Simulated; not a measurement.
# Which transitions make the dielectric constant of AlN?

AlN (space group P6₃mc, No. 186); a = 3.113 Å and c = 4.981 Å. The program computed the response with PBE, from independent transitions between the bands, on a mesh of 6 × 6 × 4 k-points, with Gaussian lines of 0.25 eV full width. The field points across the optic axis.

By the Kramers–Kronig relation, ε₂ at all energies fixes ε₁ at zero, which with the ions held still is ε∞.

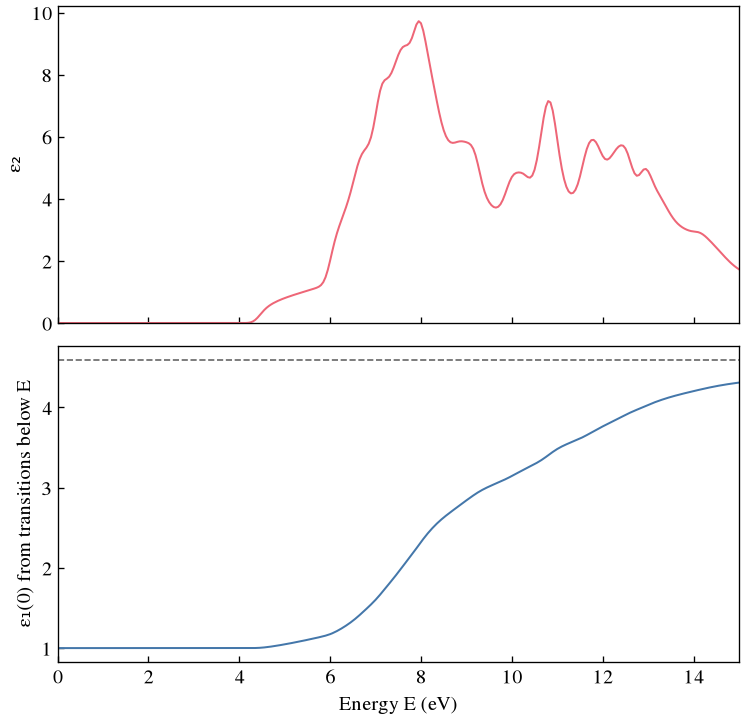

The lower curve adds up the transitions by ε₁(0) = 1 + (2/π) ∫ ε₂(E)/E dE, from zero to the energy on the axis. The dashed line marks where the run's own curve of ε₁ starts, 4.59. Half of what exceeds 1 is reached at 8.9 eV; transitions above 12 eV add 0.83. The integral ends at 4.31, so a small part comes from transitions beyond the plot. Weighted with E instead of 1/E, the same integral counts electrons: up to 15 eV it comes to 4.5 electrons for each AlN.

Without local fields ε∞ as a rule comes out larger than with them. The attraction between electron and hole is left out; it would move strength to lower energies. PBE as a rule gives too small a gap, and with it too large a dielectric constant.

The run (SCF and optical response, PBE, AlN, 4 atoms, k-mesh 8×8×5, cutoff 420 eV, dense mesh 6×6×4) took 5.1 s on 4 threads of Arm Neoverse V2, shared host.
